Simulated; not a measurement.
**Hg: single points about a listed cell**

Aim: see how energy, forces, stress and gap of Hg answer to moves of single atoms, random distortions, swapped elements, distortions that keep the symmetry. Nothing is relaxed unless a step says so.

Method: DFT PBE, scalar-relativistic, plane waves, PAW.

## 1. Starting point

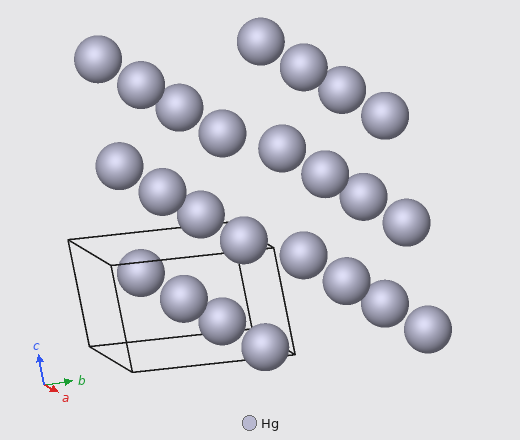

The starting structure, seen slightly off an axis (mercury light grey). 2×2×3 cells are drawn.

As a file:

```xyz
2
Lattice="3.4133 0.0000 0.0000 0.0000 5.4991 0.0000 -1.6999 0.0000 3.0241" Properties=species:S:1:pos:R:3 pbc="T T T"
Hg    0.8569    1.3748    2.4321
Hg    0.8565    4.1243    0.5920
```

The structure comes from the Materials Project (structure only).

## 2. Substitution of an element, cell strained: Hg → Zn, first probe

Against the listed cell: Zn takes all sites of Hg, and lengths are scaled by 0.955 as a first guess of the size; strain xx, yy, zz, yz, xz, xy = +3.7, +3.7, +3.7, +0.0, +0.0, +0.0 %.

input.yaml reads:

```yaml
crystal:
  lattice:
    - [3.3802358781, 0.0, 0.0]
    - [0.0, 5.445853096, 0.0]
    - [-1.683387066, 0.0, 2.9948287568]
  atoms:
    - { symbol: Zn, position: [0.65155969, 0.25, 0.80422816] }
    - { symbol: Zn, position: [0.34844031, 0.75, 0.19577184] }
basis:
  ecutwfc: 420
kpoints:
  mp_grid: { grid: [6, 4, 6] }
hamiltonian:
  xc: pbe
scf:
  occupations: { method: gaussian, width: 0.1 }
output:
  forces: true
  stress: true
  eigenvalues: true
```

Command:

```sh
$ dft run input.yaml --threads 1 --pin off --max-ram 1331MiB --backend cpu --events-out ev --progress --plain --runs-dir out
```

Standard output, cut to the lines that bear on the results:

```text
[...]
SCF converged after 7 iterations
Free energy (F): -6636.853845 eV
[...]
E sigma→0 (E₀):  -6636.850059 eV
Entropy (-TS):   -0.007572 eV (-3.786 meV/atom)
Fermi energy:    4.087170 eV
[...]
--- Forces (eV/Å), atoms counted from 1 ---
  atom   1  Zn     0.00157067     0.00000000    -0.03439251
  atom   2  Zn    -0.00157067     0.00000000     0.03439251
[...]
--- Stress (GPa, compression-positive) ---
       -5.933362       0.000000       0.059111
        0.000000      -5.119726       0.000000
        0.059111       0.000000      -4.777115
  P = ⅓ Tr σ = -5.2767 GPa (-52.767 kbar)
--- Band table (eV; the first three rows and the last of 60) ---
  k-point 0: bands = ["-2.4518", "-2.3233", "-2.3195", "-2.2892", "-2.2747", "-2.2742", "-2.2723", "-2.2517", "-2.2245", "-2.1425", "-2.1052", "2.6000", "3.5304", "13.2072", "13.9443", "14.9800"]
[...]
```

Run time: 2.8 s. Hardware: 1 thread of an Arm CPU, shared host; peak memory 0.32 GiB.

## 3. Substitution of an element, cell strained: Hg → Zn

input.yaml, as its differences from that of step 2:

```diff
@@ -11,3 +11,3 @@
 kpoints:
-  mp_grid: { grid: [6, 4, 6] }
+  mp_grid: { grid: [14, 8, 14] }
 hamiltonian:
```

Command:

```sh
$ dft run input.yaml --threads 1 --pin off --max-ram 1331MiB --backend cpu --events-out ev --progress --plain --runs-dir out
```

Standard output, cut to the lines that bear on the results:

```text
Warning: RAYON_NUM_THREADS=1 ignored (pool sized by the plan → 1); use --threads N
[...]
Pseudopotentials: kind: paw
Pseudopotential: Zn, paw, valence charge 12, recommended cutoff 420 eV (normal), Zn.paw
Functional definition: PBE
[...]
Crystal: 2 atoms, lattice volume = 55.130 Å³
Basis set: ecut = 420 eV, 1089 PW (Γ), exchange–correlation on 48×80×48 points (8 copies of the dense FFT grid, shifted against one another)
Bands: 16, of which v1, the nominal top of the filled ones, is band 12 counted from 1 (11 counted from 0)
Symmetry: 4 space group operations
Space group: P21/m (ITA 11), of the structure as read, at distance tolerance 3.8e-5 Å
k-points: 500 of 1568
[...]
SCF iter   1: F=—  HF=-6636.901003 eV  |F-HF|=—  |Δ(HF+E_count)|=         —  Δρ=1.98e-3  dr2=2.38e-3  ethr=1.77e-3  ⟨swp⟩=5.2  Hψ=37575  notcnv=0
[...]
SCF iter   7: F=-6636.900009 eV  HF=-6636.900009 eV  |F-HF|=5.86e-10  |Δ(HF+E_count)|=   2.53e-8  Δρ=1.81e-6  dr2=2.28e-9  ethr=4.17e-10  ⟨swp⟩=4.0  Hψ=28099  notcnv=0
[...]
SCF converged after 7 iterations
Free energy (F): -6636.900009 eV
[...]
E sigma→0 (E₀):  -6636.898600 eV
Entropy (-TS):   -0.002818 eV (-1.409 meV/atom)
Fermi energy:    4.172089 eV
[...]
--- Forces (eV/Å), atoms counted from 1 ---
  atom   1  Zn    -0.00046984     0.00000000    -0.00980116
  atom   2  Zn     0.00046984     0.00000000     0.00980116
[...]
--- Stress (GPa, compression-positive) ---
       -5.572296       0.000000       0.004767
        0.000000      -6.082965       0.000000
        0.004767       0.000000      -5.688474
  P = ⅓ Tr σ = -5.7812 GPa (-57.812 kbar)
--- Band table (eV; the first three rows and the last of 500) ---
  k-point 0: bands = ["-2.4694", "-2.3401", "-2.3336", "-2.3034", "-2.2930", "-2.2889", "-2.2874", "-2.2580", "-2.2415", "-2.1597", "-2.1237", "2.5932", "3.5236", "13.2013", "13.9413", "14.9760"]
[...]
```

It took 21 s on 1 thread of an Arm CPU, shared host; peak memory 0.6 GiB.

## 4. One atom moved

What differs from the listed cell: atom 1 (Hg) moved by 0.09 Å.

input.yaml reads:

```yaml
crystal:
  lattice:
    - [3.4133030269, 0.0, 0.0]
    - [0.0, 5.49912714, 0.0]
    - [-1.6998547957, 0.0, 3.0241256614]
  atoms:
    - { symbol: Hg, position: [0.6349615237, 0.2363505611, 0.797707267] }
    - { symbol: Hg, position: [0.34844031, 0.75, 0.19577184] }
basis:
  ecutwfc: 420
kpoints:
  mp_grid: { grid: [12, 8, 12] }
hamiltonian:
  xc: pbe
scf:
  occupations: { method: gaussian, width: 0.05 }
output:
  forces: true
  stress: true
  eigenvalues: true
```

Command:

```sh
$ dft run input.yaml --threads 1 --pin off --max-ram 1331MiB --backend cpu --events-out ev --progress --plain --runs-dir out
```

Standard output, cut to the lines that bear on the results:

```text
Warning: RAYON_NUM_THREADS=1 ignored (pool sized by the plan → 1); use --threads N
[...]
Pseudopotentials: kind: paw
Pseudopotential: Hg, paw, valence charge 20, recommended cutoff 420 eV (normal), Hg.paw
Functional definition: PBE
[...]
Crystal: 2 atoms, lattice volume = 56.763 Å³
Basis set: ecut = 420 eV, 1105 PW (Γ), exchange–correlation on 48×80×48 points (8 copies of the dense FFT grid, shifted against one another)
Bands: 24, of which v1, the nominal top of the filled ones, is band 20 counted from 1 (19 counted from 0)
Symmetry: 2 space group operations
Space group: P-1 (ITA 2), of the structure as read, at distance tolerance 3.8e-5 Å
k-points: 580 of 1152
[...]
SCF iter   1: F=—  HF=-27626.898981 eV  |F-HF|=—  |Δ(HF+E_count)|=         —  Δρ=1.95e-3  dr2=2.01e-3  ethr=1.77e-3  ⟨swp⟩=5.9  Hψ=53319  notcnv=0
[...]
SCF iter   6: F=-27626.900016 eV  HF=-27626.900016 eV  |F-HF|=6.35e-8  |Δ(HF+E_count)|=   9.71e-7  Δρ=9.37e-6  dr2=6.77e-8  ethr=2.50e-10  ⟨swp⟩=5.9  Hψ=56377  notcnv=0
[...]
SCF converged after 6 iterations
Free energy (F): -27626.900016 eV
[...]
E sigma→0 (E₀):  -27626.899858 eV
Entropy (-TS):   -0.000316 eV (-0.158 meV/atom)
Fermi energy:    11.147173 eV
[...]
--- Forces (eV/Å), atoms counted from 1 ---
  atom   1  Hg     0.00418761     0.11059692     0.01360580
  atom   2  Hg    -0.00418761    -0.11059692    -0.01360580
[...]
--- Stress (GPa, compression-positive) ---
        0.806366       0.012626      -0.045817
        0.012626       0.878484       0.101796
       -0.045817       0.101796       1.006958
  P = ⅓ Tr σ = 0.8973 GPa (8.973 kbar)
--- Band table (eV; the first three rows and the last of 580) ---
  k-point 0: bands = ["-102.8470", "-102.8466", "-51.3055", "-51.2919", "-51.2880", "-51.2878", "-51.2874", "-51.2862", "3.8304", "4.4089", "4.9823", "5.0049", "5.1211", "5.1356", "5.1756", "5.2037", "5.3767", "5.6710", "5.8469", "9.8089", "10.7521", "21.5879", "22.7011", "23.7676"]
[...]
```

It took 30 s on 1 thread of an Arm CPU, shared host; peak memory 0.74 GiB.

## 5. Substitution of an element, cell strained: Hg → Cd, first probe

Against the listed cell: Cd takes all sites of Hg, and lengths are scaled by 1.055 as a first guess of the size; strain xx, yy, zz, yz, xz, xy = +2.1, -0.1, -8.0, +0.0, +1.6, +0.0 %; atoms moved by 0.25 Å root mean square, at most 0.25 Å.

input.yaml reads:

```yaml
crystal:
  lattice:
    - [3.6750003494, 0.0, 0.0557919895]
    - [0.0, 5.7953101278, 0.0]
    - [-1.7807516453, 0.0, 2.9067089765]
  atoms:
    - { symbol: Cd, position: [0.6423058638, 0.25, 0.7281409714] }
    - { symbol: Cd, position: [0.3576941362, 0.75, 0.2718590286] }
basis:
  ecutwfc: 420
kpoints:
  mp_grid: { grid: [6, 4, 6] }
hamiltonian:
  xc: pbe
scf:
  occupations: { method: gaussian, width: 0.1 }
output:
  forces: true
  stress: true
  eigenvalues: true
```

Command:

```sh
$ dft run input.yaml --threads 1 --pin off --max-ram 1331MiB --backend cpu --events-out ev --progress --plain --runs-dir out
```

Standard output, cut to the lines that bear on the results:

```text
Warning: RAYON_NUM_THREADS=1 ignored (pool sized by the plan → 1); use --threads N
[...]
Pseudopotentials: kind: paw
Pseudopotential: Cd, paw, valence charge 20, recommended cutoff 420 eV (normal), Cd.paw
Functional definition: PBE
[...]
Crystal: 2 atoms, lattice volume = 62.482 Å³
Basis set: ecut = 420 eV, 1227 PW (Γ), exchange–correlation on 50×80×48 points (8 copies of the dense FFT grid, shifted against one another)
Bands: 24, of which v1, the nominal top of the filled ones, is band 20 counted from 1 (19 counted from 0)
Symmetry: 4 space group operations
Space group: P21/m (ITA 11), of the structure as read, at distance tolerance 4.0e-5 Å
k-points: 60 of 144
[...]
SCF iter   1: F=—  HF=-16508.494517 eV  |F-HF|=—  |Δ(HF+E_count)|=         —  Δρ=1.01e-3  dr2=8.05e-4  ethr=1.77e-3  ⟨swp⟩=5.4  Hψ=5438  notcnv=0
[...]
SCF iter   6: F=-16508.495212 eV  HF=-16508.495212 eV  |F-HF|=1.12e-9  |Δ(HF+E_count)|=   7.30e-8  Δρ=4.61e-6  dr2=1.41e-8  ethr=2.50e-10  ⟨swp⟩=4.8  Hψ=5268  notcnv=0
[...]
SCF converged after 6 iterations
Free energy (F): -16508.495212 eV
[...]
E sigma→0 (E₀):  -16508.492080 eV
Entropy (-TS):   -0.006264 eV (-3.132 meV/atom)
Fermi energy:    8.778350 eV
[...]
--- Forces (eV/Å), atoms counted from 1 ---
  atom   1  Cd     0.00302322    -0.00000000    -0.00776987
  atom   2  Cd    -0.00302322     0.00000000     0.00776987
[...]
--- Stress (GPa, compression-positive) ---
       -3.774799       0.000000       0.486474
        0.000000      -1.940264      -0.000000
        0.486474      -0.000000      -5.843405
  P = ⅓ Tr σ = -3.8528 GPa (-38.528 kbar)
--- Band table (eV; the first three rows and the last of 60) ---
  k-point 0: bands = ["-93.6640", "-93.6634", "-54.7231", "-54.7195", "-54.7193", "-54.7130", "-54.7114", "-54.7111", "0.2067", "0.2366", "0.3142", "0.3349", "0.4453", "0.5033", "0.5131", "0.5472", "0.6444", "0.7499", "2.2912", "7.1171", "7.6911", "18.0056", "18.4291", "19.2324"]
[...]
```

Run time: 3.3 s. Hardware: 1 thread of an Arm CPU, shared host; peak memory 0.34 GiB.

## 6. Substitution of an element, cell strained: Hg → Cd

input.yaml, as its differences from that of step 5:

```diff
@@ -11,3 +11,3 @@
 kpoints:
-  mp_grid: { grid: [6, 4, 6] }
+  mp_grid: { grid: [14, 8, 14] }
 hamiltonian:
```

Command:

```sh
$ dft run input.yaml --threads 1 --pin off --max-ram 1331MiB --backend cpu --events-out ev --progress --plain --runs-dir out
```

Standard output, cut to the lines that bear on the results:

```text
Warning: RAYON_NUM_THREADS=1 ignored (pool sized by the plan → 1); use --threads N
[...]
Pseudopotentials: kind: paw
Pseudopotential: Cd, paw, valence charge 20, recommended cutoff 420 eV (normal), Cd.paw
Functional definition: PBE
[...]
Crystal: 2 atoms, lattice volume = 62.482 Å³
Basis set: ecut = 420 eV, 1227 PW (Γ), exchange–correlation on 50×80×48 points (8 copies of the dense FFT grid, shifted against one another)
Bands: 24, of which v1, the nominal top of the filled ones, is band 20 counted from 1 (19 counted from 0)
Symmetry: 4 space group operations
Space group: P21/m (ITA 11), of the structure as read, at distance tolerance 4.0e-5 Å
k-points: 500 of 1568
[...]
SCF iter   1: F=—  HF=-16508.521825 eV  |F-HF|=—  |Δ(HF+E_count)|=         —  Δρ=7.49e-4  dr2=4.45e-4  ethr=1.77e-3  ⟨swp⟩=5.5  Hψ=45421  notcnv=0
[...]
SCF iter   6: F=-16508.522506 eV  HF=-16508.522506 eV  |F-HF|=1.54e-9  |Δ(HF+E_count)|=   4.85e-8  Δρ=3.86e-6  dr2=9.74e-9  ethr=2.50e-10  ⟨swp⟩=4.3  Hψ=36915  notcnv=0
[...]
SCF converged after 6 iterations
Free energy (F): -16508.522506 eV
[...]
E sigma→0 (E₀):  -16508.519986 eV
Entropy (-TS):   -0.005040 eV (-2.520 meV/atom)
Fermi energy:    8.781462 eV
[...]
--- Forces (eV/Å), atoms counted from 1 ---
  atom   1  Cd     0.00752247    -0.00000000    -0.00873473
  atom   2  Cd    -0.00752247     0.00000000     0.00873473
[...]
--- Stress (GPa, compression-positive) ---
       -3.880836       0.000000       0.014072
        0.000000      -3.999234      -0.000000
        0.014072      -0.000000      -4.512067
  P = ⅓ Tr σ = -4.1307 GPa (-41.307 kbar)
--- Band table (eV; the first three rows and the last of 500) ---
  k-point 0: bands = ["-93.6736", "-93.6730", "-54.7354", "-54.7278", "-54.7274", "-54.7233", "-54.7216", "-54.7198", "0.1960", "0.2271", "0.3076", "0.3282", "0.4359", "0.4960", "0.5062", "0.5371", "0.6340", "0.7402", "2.2879", "7.1141", "7.6859", "18.0033", "18.4268", "19.2281"]
[...]
```

Run time: 25 s. Hardware: 1 thread of an Arm CPU, shared host; peak memory 0.72 GiB.

(Continued in part 2 of 2.)
